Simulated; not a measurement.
# The substitutional impurity Zr_Al in AlN (F-43m) at charge −1, part 2 of 2

One charge state (−1) of a substitutional impurity in AlN (F-43m), run in a cell of 54 host atoms with 1 Al taken out and 1 Zr put in.

Plane-wave PAW DFT, r2SCAN; relaxation and single points of a defect supercell at fixed charge in a uniform background.

So far: Set-up; Geometry, r2SCAN.

**3. Single point on the relaxed structure**

Level of this step: plane-wave PAW DFT, r2SCAN; single point of a charged defect supercell on the structure relaxed with r2SCAN; PAW set soft_1.

The relaxed structure is kept and the sampling changed to a 2×2×2 shifted mesh. This run also reports how far each state near the gap is spread.

The sampling is now a 2×2×2 shifted mesh.

qm1.point/input.yaml reads:

```yaml
crystal:
  checkpoint: "../qm1.relax.run"
  host: checkpoint
total_charge: -1
basis:
  ecutwfc: 500
  xc_grid: 2
hamiltonian:
  xc: r2scan
  pseudopotentials: { kind: paw, paw: { folder: soft_1 } }
kpoints:
  mp_grid: { grid: [2, 2, 2], shift: [0.5, 0.5, 0.5] }
scf:
  occupations: { method: fermi_dirac, width: 0.01 }
  max_iter: 80
output:
  forces: true
  eigenvalues: true
  charged_corrections:
    epsilon: 4.64
    static_epsilon: 8.51
    defect_position: [0.333333, 0.666667, 0.666667]
  eigenstates: { localisation: true }
  populations: true
  band_densities: [{ bands: [v1, v1] }, { bands: [c1, c1] }]
  write_density: true
  write_potential: true
  volumetric_format: npy
  elf: true
checkpoint:
  read: "../qm1.relax.run"
  write: "../qm1.point.run"
  compress: false
  write_wavefunctions: false
  write_every: 100000
```

Launch:

```bash
$ dft run input.yaml --threads 4 --pin off --max-ram 7536MiB --backend cpu --events-out ev --progress --plain --runs-dir out
```

Numbers of over 12 decimals in the logs are rounded to 6 here.

What it wrote:

```text
[...]
crystal.checkpoint: the structure is that of <dir>, a `relax` run, at its step 13: its result, under r2scan at a charge of -1 e; 54 atoms read, 0 with a starting moment; crystal.structure_sha256 for this input is
[...]
Crystal: 54 atoms, lattice volume = 563.102 Å³
Basis set: ecut = 500 eV, 14331 PW (Γ), exchange–correlation on 144×144×144 points (8 copies of the dense FFT grid, shifted against one another)
Bands: 167, of which v1, the nominal top of the filled ones, is band 113 counted from 1 (112 counted from 0)
Symmetry: 1 space group operations
[...]
k-points: 4 of 8 (time reversal used)
[...]
SCF iter   8: F=-28708.273521 eV  HF=-28708.273521 eV  |F-HF|=2.18e-10  |Δ(HF+E_count)|=   6.00e-9  Δρ=1.22e-6  dr2=7.51e-9  dr2_τ=9.88e-10  ethr=4.42e-11  ⟨swp⟩=14.0  Hψ=4113  notcnv=0
SCF 1 converged in 8 iterations: F = -28708.273521 eV  dr2 = 7.51e-9
[...]
SCF converged after 8 iterations
Free energy (F): -28708.273521 eV
[...]
Internal energy: -28708.273521 eV  (E = F + TS)
E sigma→0 (E₀):  -28708.273521 eV
Fermi energy:    11.085780 eV
[...]
--- Forces (eV/Å), atoms counted from 1 ---
  atom   1  Al     0.06272901    -0.07181132     0.13279485
  atom   2  N     -0.04498947    -0.00576529    -0.05055277
  [... 2 atoms left out ...]
  atom   5  Al     0.12635918     0.03405089     0.13077313
  [... 7 atoms left out ...]
  atom  13  Al     0.37293762    -0.18346522    -0.33314724
  [... 3 atoms left out ...]
  atom  17  Al    -0.04570099     0.04645616    -0.08579110
  atom  18  N     -0.15072874     0.43720681    -0.10296048
  [... 6 atoms left out ...]
  atom  25  Al    -0.18368436     0.23958462    -0.10012098
  [... 4 atoms left out ...]
  atom  30  N     -0.04851650    -0.10047890    -0.22968627
  atom  31  Al     0.09730469     0.18941202     0.18724832
  [... 2 atoms left out ...]
  atom  34  N     -0.02214592     0.56031168    -0.01591742
  atom  35  Zr     0.07426972    -1.08384911     0.20504111
  atom  36  N      0.12220666     0.04002478    -0.01918883
  [... 18 atoms left out ...]
  max |Σ_I F_I| component: 1.09e-2 eV/Å
--- Charged-cell corrections in eV (Makov–Payne, q = -1.000 e, ε = 4.640 of the electrons, 8.510 with the ions) ---
[...]
E_corr1          = +0.542727  (monopole, q²α_M/2εL)
  F Makov-Payne    = n/a  (the rows are of the electrons' constant alone; dft place-levels tells what screens the charge)
[...]
--- Band table (eV) ---
[...]
[... further k-points left out ...]
--- Löwdin populations: 54 sites ---
  site symbol       q [e]
     0     Al      1.9026
     1      N      6.0572
  [... 2 atoms left out ...]
     4     Al      1.9123
  [... 7 atoms left out ...]
    12     Al      2.0340
  [... 3 atoms left out ...]
    16     Al      1.9119
    17      N      5.9724
  [... 6 atoms left out ...]
    24     Al      2.0197
  [... 4 atoms left out ...]
    29      N      5.9465
    30     Al      2.0230
  [... 2 atoms left out ...]
    33      N      6.0307
    34     Zr     10.8974
    35      N      5.9481
  [... 18 atoms left out ...]
  spilling = 0.008313 (of n_electrons = 226.000000)
--- Band densities, each state counted as filled ---
  window                                       electrons  max residual (eV)  cut levels
  bands: [v1, v1]                               2.000000             3.0e-9           0
  bands: [c1, c1]                               2.000000             1.3e-4           0
```

The job ended after 42 s (4 threads of Arm Neoverse V2, shared host; peak memory 2.6 GiB; 2.7 min of CPU time).

Reading the cycles: dr2 is the Hartree energy of the density residual (eV), the measure of convergence; HF is the Harris–Foulkes estimate of the energy, which meets the free energy F at convergence.

Under r2SCAN at a 2×2×2 shifted mesh the largest force component on this structure is 1.08 eV/Å, so it isn't at rest in these settings.

From eigenstates.tsv, first k-point; energies on the run's zero. The participation number counts the atoms that a state is spread over, of 54; bands count from 0.

| spin | band | energy (eV) | occupation | participation | largest share on | share |
| --- | --- | --- | --- | --- | --- | --- |
| both | 107 | 6.765 | 2.00 | 27.1 | N50 | 0.07 |
| both | 108 | 6.889 | 2.00 | 28.4 | N18 | 0.07 |
| both | 109 | 6.928 | 2.00 | 30.1 | N32 | 0.07 |
| both | 110 | 7.006 | 2.00 | 18.1 | N32 | 0.13 |
| both | 111 | 7.115 | 2.00 | 12.1 | N50 | 0.19 |
| both | 112 | 10.741 | 2.00 | 11.6 | Zr35 | 0.20 |
| both | 113 | 11.666 | 0.00 | 10.0 | Zr35 | 0.29 |
| both | 114 | 11.900 | 0.00 | 17.0 | Zr35 | 0.20 |
| both | 115 | 12.114 | 0.00 | 21.0 | Zr35 | 0.18 |
| both | 116 | 12.294 | 0.00 | 13.4 | Zr35 | 0.25 |
| both | 117 | 12.417 | 0.00 | 13.2 | Zr35 | 0.25 |

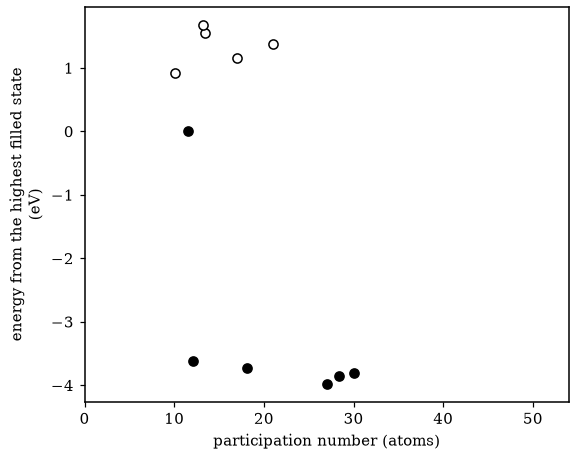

States next to the filling edge at the first k-point: energy against spread. Filled marks are occupied, open marks empty.

Under r2SCAN at the first k-point of a 2×2×2 shifted mesh, the highest filled state is spread over 12 of 54 atoms, and the lowest empty one, 0.92 eV above it, is spread over 10 of 54 atoms.

Löwdin populations of the atoms near the centre, and their excess over far atoms of the same element, which can also hold differences between inequivalent host sites (the log counts sites from 0):

| atom | distance from the centre (Å) | electrons | excess |
| --- | --- | --- | --- |
| Zr35 | 0.16 | 10.897 | - |
| N18 | 2.03 | 5.972 | -0.087 |
| N34 | 2.08 | 6.031 | -0.029 |
| N36 | 2.10 | 5.948 | -0.111 |
| N30 | 2.11 | 5.947 | -0.113 |
| Al13 | 2.94 | 2.034 | 0.131 |
| Al31 | 3.02 | 2.023 | 0.120 |
| Al25 | 3.02 | 2.020 | 0.116 |

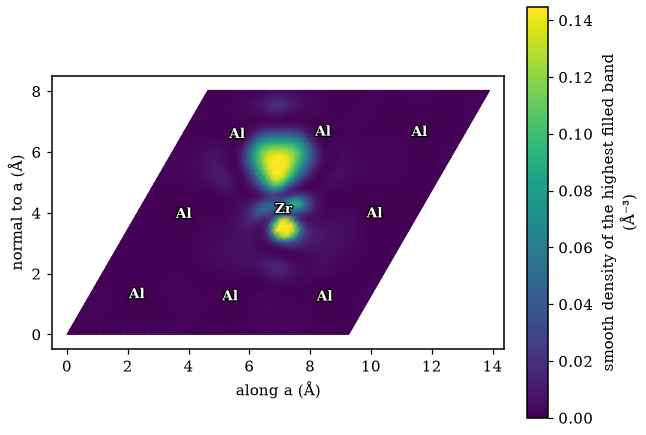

Smooth density of the highest filled band in the ac plane at fractional y = 0.667, through the centre, with atoms of Al and Zr within 0.45 Å of it.

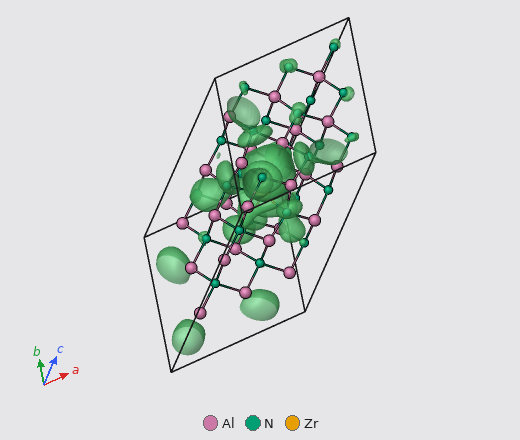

Surface of smooth density of the highest filled band = 0.0059 Å⁻³, which holds about 70 % of the integral of its size.

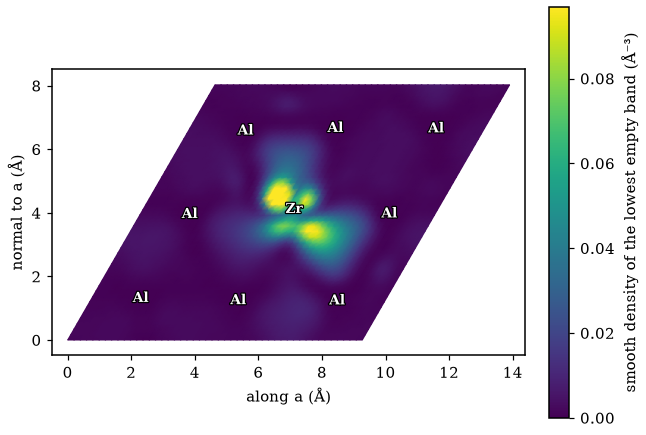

Smooth density of the lowest empty band in the ac plane at fractional y = 0.667, through the centre, with atoms of Al and Zr within 0.45 Å of it.

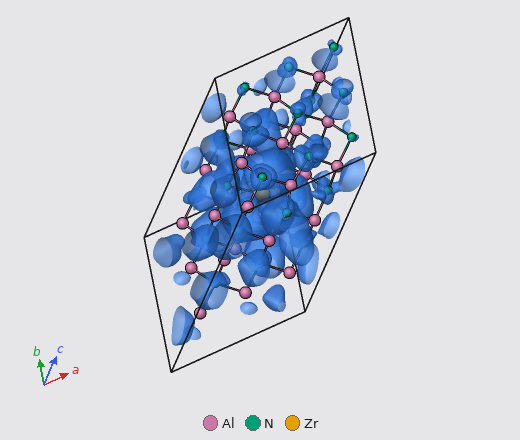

Surface of smooth density of the lowest empty band = 0.0036 Å⁻³, which holds about 70 % of the integral of its size.

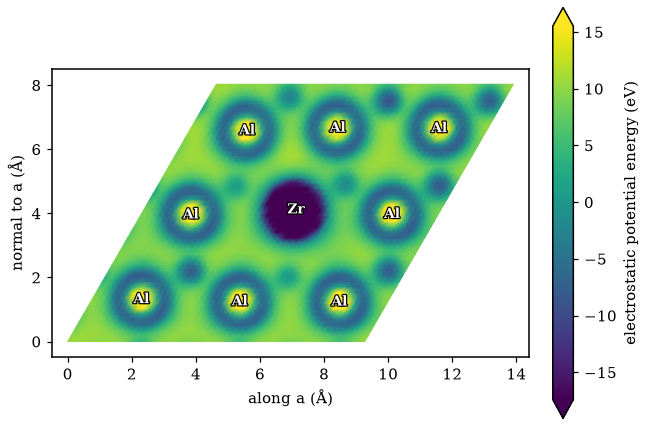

Electrostatic potential energy in the ac plane at fractional y = 0.667, through the centre, with atoms of Al and Zr within 0.45 Å of it. With pseudopotentials it is smooth inside the atoms' cores, unlike the true potential.

From the caveats of place-levels on the r2SCAN run of this state at a 2×2×2 shifted mesh, each cut to its opening words:

- charge −1: it parts from the run at its places by a charge that spreads by about 1.8 Å along one vector (1.3 Å or more is wide), by its potential at epsilon 4.64, taken [...]
- charge −1: its alignment with the host at atomic sites is doubtful: the mean over the far sites moves by +0.1578 eV from their farther parts to their nearer, more than [...]
- charge −1: the host's ions (past the first shell or, of a walk that freed a part, those that it held) aren't shown at rest: they stand up to 0.183 Å off their sites, 0.91 [...]

**4. Results**

```
charge                                                                 : −1
total moment                                                           : none, the run has no spin polarisation
energy over the lowest state of this charge, uncorrected               : 0.15 eV
energy gained in the first finished relaxation of this state as set up : 3.86 eV, from the randomly displaced start
largest displacement from the ideal sites                              : 0.23 Å
neighbours of Zr35                                                     : N 2.02, N 2.02, N 2.11, N 2.20, Al 2.89, Al 2.90, Al 2.90 Å
move of Zr35 off its site                                              : 0.16 Å
highest filled state at the first k-point                              : spread over 12 of 54 atoms
lowest empty state at the first k-point                                : 0.92 eV above it, spread over 10 of 54 atoms
```

**Reading.** At charge −1 the cell relaxes by 3.86 eV from its start (a figure that depends in part on that start) in its first finished relaxation; after the last one (r2SCAN) atoms stand up to 0.23 Å from the ideal sites; at the first k-point the highest filled state is spread over 12 of 54 atoms and the lowest empty one lies 0.92 eV above it. place-levels (r2SCAN) holds charge −1 at 2 μB (lowest) and 0 μB (0.14 eV over the lowest), and puts (0/−1) at 4.34 eV (with band filling) above the valence top, with a gap of 3.92 eV. Another run of this charge, with another spin or start, lies 0.15 eV lower under r2SCAN at a 2×2×2 shifted mesh, a margin that sampling or further relaxation can turn. The energy fell by 3.862 eV from the randomly displaced start; against the sites as typed, N30 ends farthest off, by 0.23 Å, once the mean shift is taken out. Keep in mind: r2SCAN makes the gap too small and tends to spread out bound carriers; force components of up to 1.08 eV/Å remain in a run at the final settings.

[Logs are printed without paths, hosts, clocks, repeated set-up lines and the standing remarks that a program may print on its own settings, such as how far it seeks lower states.]

[Hosts, paths, dates, database ids (printed as entryN), source tags and the programs' standing remarks are cut or masked in the printed files.]

[A defect's name tells the site on which it was built; relaxed atoms can leave that site.]

[For some hosts the program warned that the k-mesh of the response run may be too coarse for force constants and the static dielectric constant; such warnings are not shown here.]
